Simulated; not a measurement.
## Energy of Nb$_{2}$O$_{5}$ along a shift of atoms along one path

System: Nb$_{2}$O$_{5}$ (Cm, 7 atoms in the cell).
Method: DFT PBE, scalar-relativistic, plane waves, PAW, PAW set soft_1, no spin polarisation.

The 9 runs differ only in the geometry, by a shift of atoms along one path in a fixed cell. The shift s is measured from run 5: Nb2 moves along the Cartesian direction (0.04, 0.00, −1.00), and Nb1, O3, O4, O6 and O7 with it in fixed proportion. The structure derives from a Materials Project entry.

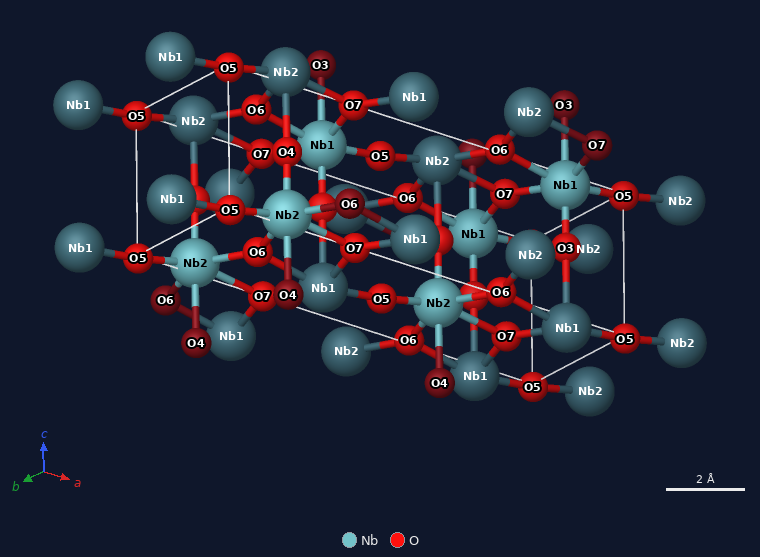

Figure 1. The structure of run 5 (ball-and-stick view of the cell 2 times as large as that of the calculation, set on its symmetry axes, seen at an oblique angle; neighbours outside the cell are drawn fainter; atoms are numbered from 1 in the order of the input).

### Input of run 5
```yaml
crystal:
  lattice:
    - [6.4872092579, -1.9221783285, 0.0107157237]
    - [6.4872092579, 1.9221783285, 0.0107157237]
    - [-0.0520718738, 0.0, 4.0283885796]
  atoms:
    - { symbol: Nb, position: [0.8532527965, 0.8532527965, 0.9220483027] }
    - { symbol: Nb, position: [0.1453620751, 0.1453620751, 0.077465392] }
    - { symbol: O, position: [0.8532953865, 0.8532953865, 0.4825361261] }
    - { symbol: O, position: [0.1472803709, 0.1472803709, 0.5182285378] }
    - { symbol: O, position: [0.0016740696, 0.0016740696, -0.0200805012] }
    - { symbol: O, position: [0.6880112305, 0.6880112305, 0.0230481688] }
    - { symbol: O, position: [0.3177823989, 0.3177823989, 0.9990916488] }
basis:
  ecutwfc: 520.0
kpoints:
  mp_grid: { grid: [8, 8, 8] }
hamiltonian:
  xc: pbe
  pseudopotentials: { kind: paw, paw: { folder: soft_1 } }
scf:
  occupations: { method: gaussian, width: 0.05 }
output:
  forces: true
  stress: true
  eigenvalues: true
```

Command:
```bash
dft run input.yaml --threads 4 --pin off --max-ram 8192MiB --backend cpu --events-out ev --progress --plain --runs-dir out
```

Run 2 differs from it as follows:
```diff
-    - { symbol: Nb, position: [0.8532527965, 0.8532527965, 0.9220483027] }
-    - { symbol: Nb, position: [0.1453620751, 0.1453620751, 0.077465392] }
-    - { symbol: O, position: [0.8532953865, 0.8532953865, 0.4825361261] }
-    - { symbol: O, position: [0.1472803709, 0.1472803709, 0.5182285378] }
+    - { symbol: Nb, position: [0.8535091966, 0.8535091966, 0.8919849857] }
+    - { symbol: Nb, position: [0.145105675, 0.145105675, 0.107528709] }
+    - { symbol: O, position: [0.8552222535, 0.8552222535, 0.4558139686] }
+    - { symbol: O, position: [0.1453535039, 0.1453535039, 0.5449506954] }
-    - { symbol: O, position: [0.6880112305, 0.6880112305, 0.0230481688] }
-    - { symbol: O, position: [0.3177823989, 0.3177823989, 0.9990916488] }
+    - { symbol: O, position: [0.6893586036, 0.6893586036, 0.0473428209] }
+    - { symbol: O, position: [0.3164350258, 0.3164350258, 0.9747969968] }
```

### Results, with one run withheld

```csv
run,shift s of Nb2 (Å),"free energy per atom, from the lowest run given (meV)",pressure (GPa),gap on the mesh (eV),force along the path (eV/Å)
1,−0.1616,43.38,−2.09,2.25,3.255
2,−0.1212,?,?,?,?
3,−0.0808,14.21,−1.18,2.31,1.825
4,−0.0404,5.57,−0.76,2.33,1.178
5,0.0000,0.52,−0.37,2.33,0.582
6,0.0808,0.00,0.23,2.33,−0.461
7,0.1212,4.00,0.42,2.32,−0.917
8,0.1616,10.52,0.53,2.31,−1.339
9,0.2020,19.41,0.56,2.29,−1.737
```

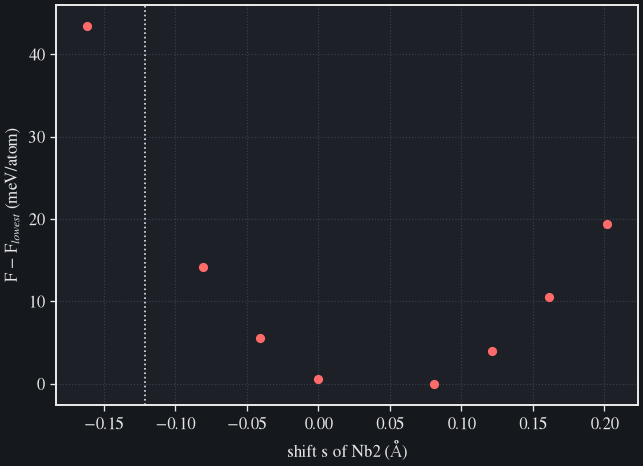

Figure 2. Free energy per atom of the runs given; the dotted line marks run 2.

Estimate the energy of run 2 from the others.

A cubic polynomial in the coordinate, fitted to the 8 runs given, misses them by at most 0.05 meV per atom. With x = s − 0.0354, it reads F = −1.2448 − 14.68 x + 942.9 x² − 670.72 x³ (meV per atom). At run 2 it gives 26.75 meV per atom, and the run itself gives 26.73. The slope of the fit gives a force −dF/ds of 2.515 eV/Å along the path (summed over the atoms that move), and the printed forces give 2.520 eV/Å. The fit has its minimum at s = 0.0433 Å. The gap on the mesh lies between 2.25 eV (run 1) and 2.33 eV (run 5); run 2 has 2.28 eV. These are gaps of this functional on this mesh, which can miss the band edges; they aren't the measured gap.

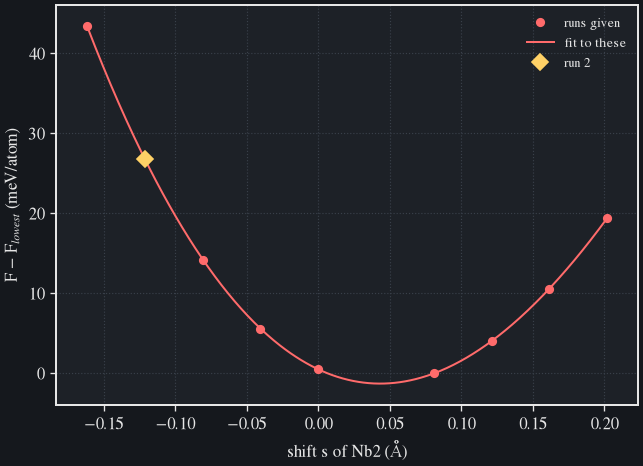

Figure 3. The fit and the withheld run.

### Output, shortened to warnings, some set-up lines, iterations and results (run 2)
```
Basis set: ecut = 520 eV, 2717 PW (Γ), exchange–correlation on 108×108×60 points (8 copies of the dense FFT grid, shifted against one another)
Symmetry: 2 space group operations
k-points: 150 of 512 (time reversal used)
Initial density: superposition of atomic densities (chi_scale 0.1, normalization cell, long waves kept (reshape's long-wave potential 0.04 eV rms))
[...]
SCF iter   1: F=—  HF=-11949.630607 eV  |F-HF|=—  |Δ(HF+E_count)|=         —  Δρ=9.52e-2  dr2=9.49e0  ethr=3.10e-3  ⟨swp⟩=6.1  Hψ=20634  notcnv=0  defer=3
SCF iter   2: F=—  HF=-11948.059056 eV  |F-HF|=—  |Δ(HF+E_count)|=    1.57e0  Δρ=5.21e-2  dr2=1.39e0  ethr=3.10e-3  ⟨swp⟩=3.0  Hψ=10923  notcnv=0  defer=245
SCF iter   3: F=—  HF=-11947.891810 eV  |F-HF|=—  |Δ(HF+E_count)|=   1.67e-1  Δρ=2.31e-2  dr2=3.59e-1  ethr=2.49e-3  ⟨swp⟩=2.0  Hψ=8058  notcnv=0  defer=95
SCF iter   4: F=—  HF=-11947.908599 eV  |F-HF|=—  |Δ(HF+E_count)|=   1.68e-2  Δρ=1.21e-2  dr2=1.33e-1  ethr=6.42e-4  ⟨swp⟩=2.6  Hψ=8949  notcnv=0  defer=193
SCF iter   5: F=—  HF=-11947.893655 eV  |F-HF|=—  |Δ(HF+E_count)|=   1.49e-2  Δρ=2.44e-3  dr2=1.01e-2  ethr=2.38e-4  ⟨swp⟩=2.0  Hψ=7843  notcnv=0  defer=43
SCF iter   6: F=—  HF=-11947.899675 eV  |F-HF|=—  |Δ(HF+E_count)|=   6.02e-3  Δρ=1.19e-3  dr2=2.14e-3  ethr=1.81e-5  ⟨swp⟩=2.0  Hψ=7097  notcnv=0  defer=43
SCF iter   7: F=—  HF=-11947.900896 eV  |F-HF|=—  |Δ(HF+E_count)|=   1.22e-3  Δρ=7.58e-4  dr2=6.45e-4  ethr=3.83e-6  ⟨swp⟩=2.0  Hψ=7589  notcnv=0  defer=43
SCF iter   8: F=—  HF=-11947.901032 eV  |F-HF|=—  |Δ(HF+E_count)|=   1.36e-4  Δρ=3.28e-4  dr2=1.02e-4  ethr=1.15e-6  ⟨swp⟩=2.0  Hψ=7477  notcnv=0  defer=43
SCF iter   9: F=—  HF=-11947.901150 eV  |F-HF|=—  |Δ(HF+E_count)|=   1.17e-4  Δρ=9.76e-5  dr2=1.20e-5  ethr=1.82e-7  ⟨swp⟩=2.0  Hψ=7377  notcnv=0  defer=43
SCF iter  10: F=—  HF=-11947.901115 eV  |F-HF|=—  |Δ(HF+E_count)|=   3.48e-5  Δρ=8.20e-5  dr2=5.80e-6  ethr=2.15e-8  ⟨swp⟩=2.0  Hψ=7941  notcnv=0  defer=43
SCF iter  11: F=—  HF=-11947.901115 eV  |F-HF|=—  |Δ(HF+E_count)|=   2.09e-7  Δρ=1.28e-5  dr2=1.49e-7  ethr=1.04e-8  ⟨swp⟩=2.0  Hψ=7402  notcnv=0  defer=43
SCF iter  12: F=-11947.901115 eV  HF=-11947.901115 eV  |F-HF|=2.92e-8  |Δ(HF+E_count)|=   3.35e-7  Δρ=9.87e-6  dr2=8.94e-8  ethr=1.79e-10  ⟨swp⟩=6.3  Hψ=18715  notcnv=0
SCF 1 converged in 12 iterations: F = -11947.901115 eV  dr2 = 8.94e-8
SCF converged after 12 iterations
Free energy (F): -11947.901115 eV
Harris-Foulkes:  -11947.901115 eV  (|F-HF|=2.92e-8)
Internal energy: -11947.901115 eV  (E = F + TS)
E sigma→0 (E₀):  -11947.901115 eV
Fermi energy:    7.222370 eV
--- Per-component energies (eV) ---
  E_band       = -493.432776
  E_kinetic    = 1580.921252
  E_local      = -4593.658178  (includes V_loc(G=0)·N_el)
  E_nonlocal   = 441.616029
  E_hartree    = 1689.515432
  E_xc         = -687.169082
  E_vxc        = -854.497292  (∫ρ·V_xc dr)
  E_paw        = -6973.823117  (= ΣΔE_a)
  E_vpaw       = -446.847525  (= ΣTr[D̂ρ^β])
  E_aug_tail   = 0.001070  (compensation charges beyond the density's cutoff)
  E_ewald      = -3405.304521
  E_smearing   = -0.000000  (= −TS)
  E_closure    = 0.000000  (closes the sum)
  Σ components = -11947.901115   (vs F -11947.901115, Δ=0.00e0)
--- Forces (eV/Å), atoms counted from 1 ---
  atom   1  Nb     0.36362565    -0.00000000     1.10547979
  atom   2  Nb     0.17920253     0.00000000    -1.03759231
  atom   3  O      0.01132566    -0.00000000     0.06266125
  atom   4  O      0.06116228     0.00000000    -0.13745386
  atom   5  O     -0.13960976    -0.00000000     0.49318958
  atom   6  O     -0.30998907     0.00000000    -0.35334005
  atom   7  O     -0.16573840     0.00000000    -0.13313734
  max |Σ_I F_I| component: 1.93e-4 eV/Å
--- Stress (GPa, compression-positive) ---
       -5.099838       0.000000      -0.626254
        0.000000      -3.040682      -0.000000
       -0.626254      -0.000000       3.242960
  P = ⅓ Tr σ = -1.6325 GPa (-16.325 kbar)
```

Run times: 9 timed runs behind this (PBE single point; inputs of 7 atoms) took 14 to 18 s of wall time each (median 15 s), on 4 threads of Arm Neoverse V2. The hosts were shared, so the times are rough. The program was a development build.
